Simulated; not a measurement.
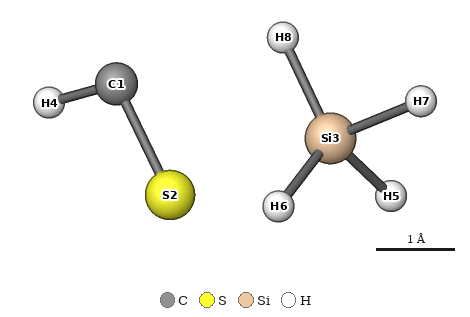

Fig. 1: The structure (ball-and-stick view, seen at a tilt; atoms are numbered from 1 in the order of the input). Bond lengths as drawn: C–H 1.11 Å, C–S 1.65 Å and H–Si 1.49 to 1.54 Å.

## Single-point calculation, with input and output: CH$_{5}$SSi (charge −1)

The run: single-point calculation of CH$_{5}$SSi, charge −1. Method and program: RKS PBE-D4/def2-TZVPPD.

The geometry comes from this level: PBE0-D4/def2-TZVPD.

What the program printed
```
Functional definition: PBE
  name "PBE"
  cite "Perdew, Burke & Ernzerhof, Phys. Rev. Lett. 77, 3865 (1996) doi:10.1103/PhysRevLett.77.3865"
  parent pbe
  parameter kappa = 0.804
  parameter beta = 0.06672455060314922
  exchange = pbe_x(kappa = kappa, mu = beta*pi^2/3)
  correlation = pbe_c(beta = beta)
1092 factors; their error is unknown
mean field evaluation 1: about -19813.1356 eV, gradient 5.1e1 eV
mean field evaluation 2: about -19755.6434 eV, gradient 1.2e2 eV
mean field evaluation 4: about -19819.8164 eV, gradient 1.4e1 eV
mean field evaluation 8: about -19820.3400 eV, gradient 1.3e-1 eV
mean field evaluation 16: about -19820.3093 eV, gradient 3.3e-4 eV
mean field -19820.30930002 eV, -728.3829320875 hartree, gradient 3.6e-5 eV, S^2 0.000000; 0 other end points of the search recorded, 0 dependent functions left out
reference -19820.30935754 eV, -728.3829342014 hartree; 21, 21 occupied and 200, 200 virtual orbitals, 1092 factors
Total energy: -19820.49574862 eV, -728.3897839474 hartree
```

This output came from the following input.

Input file
```yaml
crystal:
  periodic: [false, false, false]
  atoms:
    - {symbol: C, position_ang: [-0.019714, 0.987581, -1.717154]}
    - {symbol: S, position_ang: [-0.965009, -0.147214, -0.977632]}
    - {symbol: Si, position_ang: [0.582759, -1.003097, 1.059283]}
    - {symbol: H, position_ang: [-0.612154, 1.380771, -2.574356]}
    - {symbol: H, position_ang: [0.383872, -2.333177, 0.402029]}
    - {symbol: H, position_ang: [-0.584305, -0.557083, 1.883690]}
    - {symbol: H, position_ang: [1.513692, -1.451413, 2.204968]}
    - {symbol: H, position_ang: [1.447044, 0.018941, 0.399050]}
basis:
  gaussian: {orbitals: "def2-TZVPPD.json"}
total_charge: -1
hamiltonian: {xc: pbe, dispersion: d4}
```

Launched with:
```bash
dft run in.yaml --threads 2 --pin off --events-out ev --progress --plain --max-ram 4352MiB
```

Summary

```csv
quantity,value
outcome,converged
total energy,−19820.4957 eV
mean-field energy,−19820.3094 eV
dispersion energy,−0.1864 eV
SCF solution under orbital rotations,stable
hardware,"2 threads of Arm Neoverse V1, 23 GiB of memory available, shared host"
wall time,3 s (CPU time 5.8 s)
peak memory,0.25 GiB
```
